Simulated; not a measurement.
# Na on the Mg site in Na₂MgCl₄: how the atoms around it move

Na on the Mg site in Na₂MgCl₄, a crystal with space group Pbam: neutral, in a supercell of 42 atoms whose total spin moment was set to 1 μB. The atoms were relaxed with PBEsol.

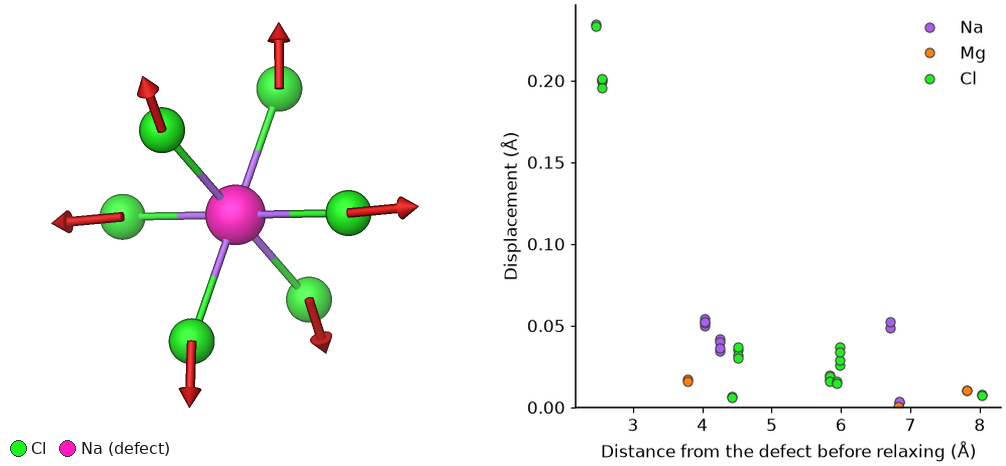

Left: the surroundings of the defect before relaxing, with arrows 6 times as long as the displacements. Right: how far each other atom moves.

The nearest neighbours of the Na atom are six Cl. Their distance from it grows from 2.52 to 2.72 Å on average. The largest displacement of another atom is 0.23 Å; beyond 3.4 Å, half the shortest distance between a defect and its periodic image, no atom moves by more than 0.06 Å.

Cost of the run (relaxation of atoms, PBEsol, spin-polarised, Na13Mg5Cl24, 42 atoms, k-mesh 1×1×1, cutoff 420 eV): 2.8 min of wall time on 2 threads of Arm Neoverse V2, shared host.
